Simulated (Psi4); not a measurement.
# HF/aug-cc-pVDZ run of C2H2F2 (vinylidene fluoride)

What is the energy change on altering one bond length of C2H2F2 (vinylidene fluoride) at HF/aug-cc-pVDZ? 

The calculation is run with Psi4 1.11.

1 further run of the same task is left out (set aside as unsound or not needed).

**Experimental background.**

NIST CCCBDB quotes, for the gas: dipole moment 1.38 D.

The results are compared with them further down.

## 1. Starting point

C2H2F2: 6 atoms, total charge 0, spin state singlet. SMILES: `C=C(F)F`. The shape is that of a PBE0-D4/def2-TZVP optimisation.

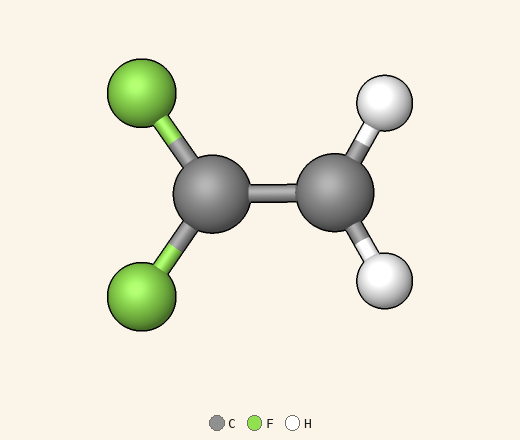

Viewed from a chosen angle; carbon grey, fluorine green, hydrogen white.

## 2. Energy and gradient at HF/aug-cc-pVDZ

job.dat reads:

```
memory 1600 mb

molecule mol {
  0 1
  C     -0.115900     0.471000    -0.544400
  C      0.105000    -0.394600     0.420100
  F     -0.454900    -0.363600     1.607600
  F      0.919200    -1.422100     0.343000
  H      0.394200     0.360600    -1.488400
  H     -0.805600     1.284800    -0.384200
  symmetry c1
  no_reorient
  no_com
}

set puream true
set e_convergence 1e-09
set d_convergence 1e-08
set scf_type pk

e_tot, wfn = gradient('hf/aug-cc-pVDZ', return_wfn=True)
```

Run with:

```
$ psi4 -i job.dat -o job.out -n 1
```

job.out:

```text
[...]
  Running in c1 symmetry.
[...]
  Nuclear repulsion =  118.253191627133290
[...]
  Multiplicity = 1
[...]
  Nalpha       = 16
  Nbeta        = 16
[...]
    Number of basis functions: 110
[...]
   @RHF iter   1:  -275.66509550785480   -5.71239e-01   4.31779e-03 ADIIS/DIIS
[...]
   @RHF iter  11:  -275.77675091197375   -3.34808e-11   6.56497e-09 DIIS
[...]
    Orbital Energies [Eh]
    ---------------------
    Doubly Occupied:
       1A    -26.361146     2A    -26.361124     3A    -11.437201
       4A    -11.251530     5A     -1.716356     6A     -1.649150
       7A     -1.076653     8A     -0.893467     9A     -0.810188
      10A     -0.767694    11A     -0.755443    12A     -0.692232
      13A     -0.670098    14A     -0.639380    15A     -0.598208
      16A     -0.393472
[...]
  @RHF Final Energy:  -275.77675091197375
   => Energetics <=
    Nuclear Repulsion Energy =            118.2531916271332904
    One-Electron Energy =                -615.9132017329302471
    Two-Electron Energy =                 221.8832591938231928
    Total Energy =                       -275.7767509119737497
[...]
 Multipole Moments:
 ------------------------------------------------------------------------------------
     Multipole            Electronic (a.u.)      Nuclear  (a.u.)        Total (a.u.)
 ------------------------------------------------------------------------------------
 L = 1.  Multiply by 2.5417464519 to convert [e a0] to [Debye]
 Dipole X            :         -7.0946904            6.9955771           -0.0991133
 Dipole Y            :         26.7830314          -26.3947497            0.3882818
 Dipole Z            :        -28.6595203           28.2268391           -0.4326812
 Magnitude           :                                                    0.5897450
[...]
  -Total Gradient:
     Atom            X                  Y                   Z
    ------   -----------------  -----------------  -----------------
       1       -0.001194600959     0.004746378010    -0.005308939486
       2        0.000339260914    -0.001331647718     0.001480943846
       3       -0.004415746563     0.001350459482     0.007508785788
       4        0.005723418530    -0.006465579186    -0.001814646355
       5        0.000843432027     0.000021964510    -0.001909226721
       6       -0.001295763948     0.001678424901     0.000043082930
[...]
```

It took 22 s on 1 thread of AMD EPYC 7R43 (Zen 3), shared host; peak memory 0.49 GiB.

## 3. The distorted shape, same level

calc.inp reads:

```
memory 1600 mb

molecule {
  0 1
  C      0.052064     0.461700    -0.900636
  C      0.272964    -0.403900     0.063864
  F     -0.454900    -0.363600     1.607600
  F      1.087164    -1.431400    -0.013236
  H      0.562164     0.351300    -1.844636
  H     -0.637636     1.275500    -0.740436
  symmetry c1
  no_reorient
  no_com
}

set {
  basis         aug-cc-pVDZ
  reference     rhf
  puream        true
  e_convergence 1e-09
  d_convergence 1e-08
  scf_type      pk
}

energy_value, wavefunction = gradient('hf', return_wfn=True)
oeprop(wavefunction, 'LOWDIN_CHARGES', 'DIPOLE', 'MULLIKEN_CHARGES')
```

Run with:

```
$ psi4 -i calc.inp -o calc.out -n 1
```

calc.out (excerpt; [...] marks lines left out):

```text
[...]
  Running in c1 symmetry.
[...]
  Nuclear repulsion =  108.618786124135696
[...]
  Multiplicity = 1
[...]
  Nalpha       = 16
  Nbeta        = 16
[...]
    Number of basis functions: 110
[...]
   @RHF iter   1:  -275.56627090535511   -1.00583e+00   4.73867e-03 ADIIS/DIIS
[...]
   @RHF iter  13:  -275.70281359314174   -1.30740e-11   5.65491e-09 DIIS
[...]
  @RHF Final Energy:  -275.70281359314174
   => Energetics <=
    Nuclear Repulsion Energy =            108.6187861241356956
    One-Electron Energy =                -596.9847965609030780
    Two-Electron Energy =                 212.6631968436256841
    Total Energy =                       -275.7028135931417410
[...]
  -Total Gradient:
     Atom            X                  Y                   Z
    ------   -----------------  -----------------  -----------------
       1        0.013583630409     0.000186755486    -0.030368097761
       2        0.021239913361     0.013080462684    -0.068992095385
       3       -0.057051095455     0.002805746805     0.121593296073
       4        0.024790879394    -0.020589965085    -0.020309478504
       5       -0.001335448906     0.003231008785    -0.002474534166
       6       -0.001227878803     0.001285991326     0.000550909745
[...]
 Multipole Moments:
 ------------------------------------------------------------------------------------
     Multipole            Electronic (a.u.)      Nuclear  (a.u.)        Total (a.u.)
 ------------------------------------------------------------------------------------
 L = 1.  Multiply by 2.5417464519 to convert [e a0] to [Debye]
 Dipole X            :        -14.1086217           14.2959142            0.1872925
 Dipole Y            :         27.2929216          -26.7989621            0.4939595
 Dipole Z            :        -13.9877063           12.7435042           -1.2442021
 Magnitude           :                                                    1.3517075
[...]
  Mulliken Charges: (a.u.)
   Center  Symbol    Alpha    Beta     Spin     Total
       1     C     2.75926  2.75926  0.00000  0.48147
       2     C     2.50474  2.50474  0.00000  0.99052
       3     F     4.80494  4.80494  0.00000 -0.60987
[...]
```

It took 24 s on 1 thread of AMD EPYC 7R43 (Zen 3), shared host; peak memory 0.48 GiB.

## 4. What came out

Level: HF/aug-cc-pVDZ.

| quantity | value |
| --- | --- |
| first shape: total energy | -275.77675 Eh |
| first shape: dipole moment | 1.50 D |
| first shape: HOMO energy | -10.71 eV |
| first shape: LUMO energy | 1.02 eV |
| first shape: HOMO–LUMO gap | 11.73 eV |
| first shape: largest force on an atom | 0.454 eV/Å |
| distorted shape: total energy | -275.70281 Eh |
| distorted shape: dipole moment | 3.44 D |
| distorted shape: HOMO energy | -11.75 eV |
| distorted shape: LUMO energy | 0.83 eV |
| distorted shape: HOMO–LUMO gap | 12.59 eV |
| distorted shape: largest force on an atom | 6.908 eV/Å |
| energy change with the C2–F3 bond stretched from 1.313 to 1.707 Å | 2.012 eV |

What this shows: With the C2–F3 bond stretched from 1.313 to 1.707 Å the energy rises by 2.01 eV (46 kcal/mol). The first shape isn't relaxed at this level, so the change isn't measured from a minimum. The largest force (first shape) is 0.45 eV/Å: the shape isn't a stationary point for this species at this level. The measured dipole moment is 1.38 D (NIST CCCBDB); the computed value is 0.12 D (9 %) too high.
